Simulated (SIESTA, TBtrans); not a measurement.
# Transport through point contact of two Cu(111) tips, apexes (Cu and Cu) 2.42 Å apart as built, 3 x 3 cell, first of a series, part 4 of 4

The experiment to be met: in break junctions of the monovalent metals, Cu among them, the last plateau before tunnelling lies close to 1 G0 and is taken as a one-atom contact (Quantum properties of atomic-sized conductors (review, 2002), arXiv cond-mat/0208239). How does the conductance change along a series of junctions, the first being point contact of two Cu(111) tips, apexes (Cu and Cu) 2.42 Å apart as built, 3 x 3 cell? The current runs along the third cell vector; the first and last atoms are layers of the leads.

SIESTA 5.4.2 and TBtrans 5.4.2; PBE, numerical atomic orbitals (SZP), PseudoDojo norm-conserving files converted to PSML; Green functions with half-infinite leads (the session's first sound run).

So far, conductance (G₀): step 4 (transmission at zero bias, case apex distance 2.42 Å) 0.935; step 6 (another cell, case apex distance 2.57 Å) 0.917; step 8 (another cell, case apex distance 2.97 Å) 0.805; step 10 (another cell, case apex distance 3.47 Å) 0.558; step 12 (another cell, case apex distance 4.07 Å) 0.262.

In doubt: a PseudoDojo file used here is known to give poor structures and forces (steps 4, 6, 8, 10, 12, 14), which bears on pressures, cells, forces and phonons.

### 14. T(E) at 0 V, case apex distance 4.77 Å

This step: PBE, numerical atomic orbitals (SZP), PseudoDojo norm-conserving files converted to PSML; Hamiltonian of the periodic cell between leads' self-energies (TBtrans 5.4.2).

TBT.fdf reads:

```
TS.Voltage 0 eV
TBT.HS DEV.TSHS
%block TBT.k
  4 0 0 0.0
  0 4 0 0.0
  0 0 1 0.0
%endblock TBT.k
%block TBT.Contour.line
  from -1.02 eV to 1.02 eV
  delta 0.04 eV
  method mid-rule
%endblock TBT.Contour.line
TBT.T.Bulk true
TBT.DOS.Gf true
TBT.T.Eig 3
TBT.Elecs.Eta 0.0001 eV
%include DEV.fdf
```

On the command line:

```sh
OMP_NUM_THREADS=1 mpirun -n 4 tbtrans TBT.fdf > s5.tbt0.out
```

Output:

```text
[set-up: chosen lines alone; mixer, timer, moment and ruler lines and repeats of a warning are left out throughout]
                           *  WELCOME TO TBtrans  *
reinit: Reading from file TBT.fdf
reinit: System Label: DEV
tbt: Number of transport k-points = 10
tbt: Electronic temperature (reference)             =  300.0000 K
tbt: No applied bias
tbt:           >> Electrodes <<
tbt: >> Left
tbt:   Chemical shift                               =    0.000000 eV
tbt:   Electronic temperature                       =  300.000000 K
[...]
tbt:   Electronic temperature                       =  300.000000 K
tbt:   Electrode self-energy imaginary Eta          =  0.1000E-03 eV
ts:              >> TBtrans contour <<
 Left principal cell is perfect!
 Right principal cell is perfect!
Region (17): [A]-device
  [ 28 -- 44 ]
  [ 1 -- 27 ]
  [ 28 -- 31 ]
  [ 45 -- 71 ]
  [ 32 -- 44 ]
Region (3): [TRI] device region
tbt: [memory] sum of electrode and sparse: 30.760 MB
tbt: Estimated file size of DEV.TBT.nc: 1.818 MB
[...]
Currents (ensure entire Fermi function window):
Left -> Right, V [V] / I [A]:  0.00000     V /  0.00000     A
Left -> Right, V [V] / P [W]:  0.00000     V /  0.00000     W
```

Wall time 10 min (4 MPI ranks of Arm Neoverse V1, shared host); peak memory 0.41 GiB.

One spin. The transmission by energy, zero at the Fermi level:

| energy (eV) | transmission |
| --- | --- |
| -1.000 | 0.0271 |
| -0.840 | 0.0324 |
| -0.680 | 0.0970 |
| -0.640 | 0.103 |
| -0.520 | 0.0509 |
| -0.400 | 0.0627 |
| -0.240 | 0.0860 |
| -0.080 | 0.120 |
| -0.040 | 0.127 |
| 0.000 | 0.0695 |
| 0.080 | 0.0691 |
| 0.240 | 0.0812 |
| 0.400 | 0.0953 |
| 0.520 | 0.106 |
| 0.680 | 0.118 |
| 0.800 | 0.122 |
| 0.840 | 0.122 |
| 1.000 | 0.101 |

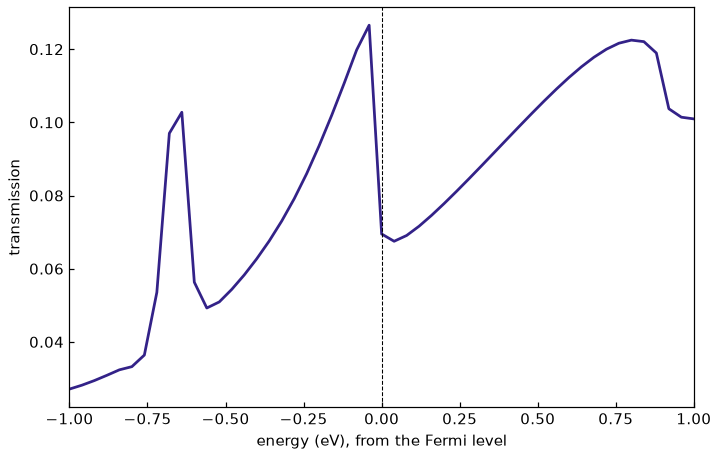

Transmission, plotted against energy.

The conductance is 0.0857 G0, 0.092 times that of the case apex distance 2.42 Å. That is a thermal mean; T at the Fermi level itself gives 0.0695 G0, and T(E) is not smooth near it. At the Fermi level one eigenchannel carries it, with T = 0.069 (means over the transverse mesh).

### 15. The series together

The series side by side:

| case | conductance (G₀) |
| --- | --- |
| apex distance 2.42 Å | 0.9355 |
| apex distance 2.57 Å | 0.9171 |
| apex distance 2.97 Å | 0.8052 |
| apex distance 3.47 Å | 0.5580 |
| apex distance 4.07 Å | 0.2622 |
| apex distance 4.77 Å | 0.08568 |

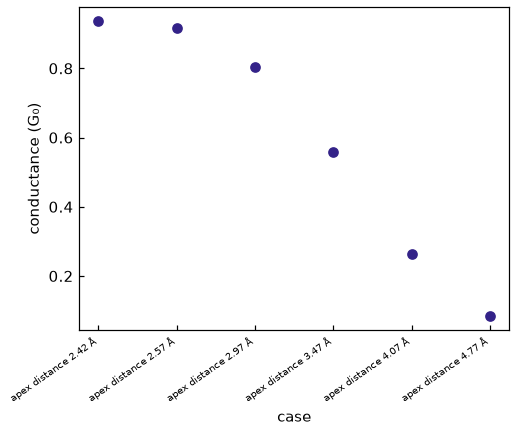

The series as plots.

The runs together. The transmission by energy, zero at the Fermi level:

| energy (eV) | apex distance 2.42 Å | apex distance 2.57 Å | apex distance 2.97 Å | apex distance 3.47 Å | apex distance 4.07 Å | apex distance 4.77 Å |
| --- | --- | --- | --- | --- | --- | --- |
| -1.000 | 0.909 | 0.820 | 0.561 | 0.275 | 0.0938 | 0.0271 |
| -0.800 | 0.890 | 0.837 | 0.627 | 0.319 | 0.110 | 0.0332 |
| -0.600 | 0.883 | 0.838 | 0.662 | 0.401 | 0.191 | 0.0563 |
| -0.440 | 0.972 | 0.939 | 0.762 | 0.460 | 0.185 | 0.0583 |
| -0.400 | 0.972 | 0.933 | 0.770 | 0.480 | 0.198 | 0.0627 |
| -0.200 | 0.960 | 0.944 | 0.849 | 0.602 | 0.282 | 0.0937 |
| -0.160 | 0.957 | 0.944 | 0.864 | 0.628 | 0.303 | 0.102 |
| -0.080 | 0.933 | 0.930 | 0.883 | 0.679 | 0.344 | 0.120 |
| -0.040 | 0.874 | 0.881 | 0.875 | 0.707 | 0.361 | 0.127 |
| 0.000 | 0.981 | 0.971 | 0.820 | 0.512 | 0.223 | 0.0695 |
| 0.200 | 0.855 | 0.815 | 0.693 | 0.493 | 0.244 | 0.0778 |
| 0.400 | 0.888 | 0.847 | 0.733 | 0.547 | 0.291 | 0.0953 |
| 0.600 | 0.955 | 0.909 | 0.790 | 0.603 | 0.337 | 0.112 |
| 0.800 | 1.04 | 0.987 | 0.856 | 0.657 | 0.371 | 0.122 |
| 0.880 | 1.07 | 1.02 | 0.877 | 0.666 | 0.370 | 0.119 |
| 1.000 | 1.11 | 1.04 | 0.870 | 0.646 | 0.345 | 0.101 |

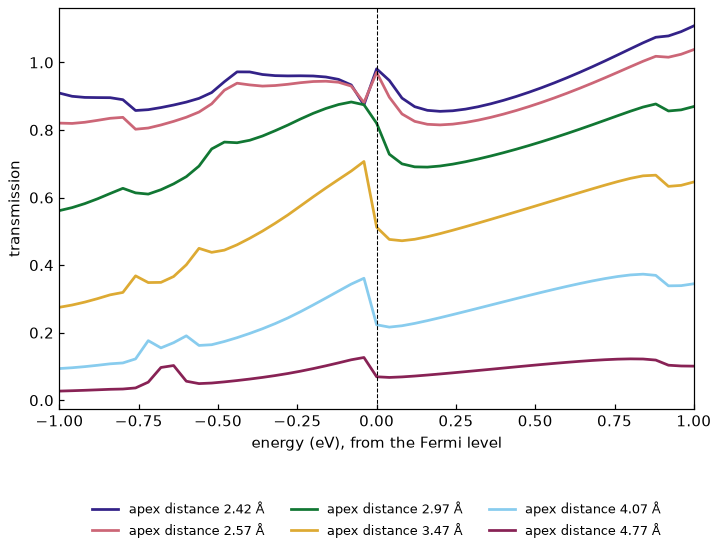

Transmission, plotted against energy.

### 16. The series

This step: conductance over a series of junctions (SIESTA post-processed).

The members are gathered to read the trend.

Table of conductance by apex distance:

| apex distance (Å) | conductance (G0 = 2e²/h, a cell) |
| --- | --- |
| 2.420 | 0.935 |
| 2.570 | 0.917 |
| 2.970 | 0.805 |
| 3.470 | 0.558 |
| 4.070 | 0.262 |
| 4.770 | 0.0857 |

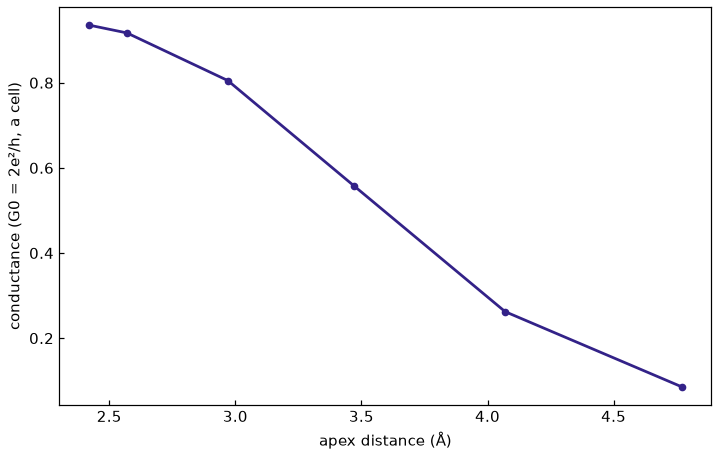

Conductance against apex distance.

### 17. Outcome

```yaml
conductance_apex_distance_2p42_a: 0.935 G₀
conductance_apex_distance_4p77_a: 0.0857 G₀
```

In words: The conductance goes from 0.935 to 0.0857 G0 as the apex distance goes from 2.42 to 4.77 Å; it stays within 3 % a step up to 2.57 and falls from there. Against the experiment, the case apex distance 2.57 Å gives 0.917 G0, which agrees. A histogram averages over many geometries, of which this is one. The geometry stands as built, unrelaxed; at zero bias the first case bears forces up to 1.2 eV/Å on atoms away from the electrode layers. The lower face lies in the electrode layer itself, so the junction's own Hamiltonian is kept there and the leads enter by their self-energies alone. In the case apex distance 4.77 Å T(E) doesn't run one way near the Fermi level; it lies from 0.068 to 0.13 within 0.08 eV. The transverse mesh and the energy step were not refined, so the conductance is not shown to be converged. Of the session's 19 records, 5 are not shown: repeated electrode runs and relaxations, cycles of the same form as earlier ones, some side tests of settings, or summaries that rest on unsound runs.

[Logs are printed without paths, hosts, clocks, repeated set-up lines and the standing remarks that a program may print on its own settings, such as how far it seeks lower states.]

[Hosts, paths, dates, database ids (printed as entryN), source tags and the programs' standing remarks are cut or masked in the printed files.]

[The hand estimate by Mott's formula is printed only where it lies within 25 % of the full integral.]
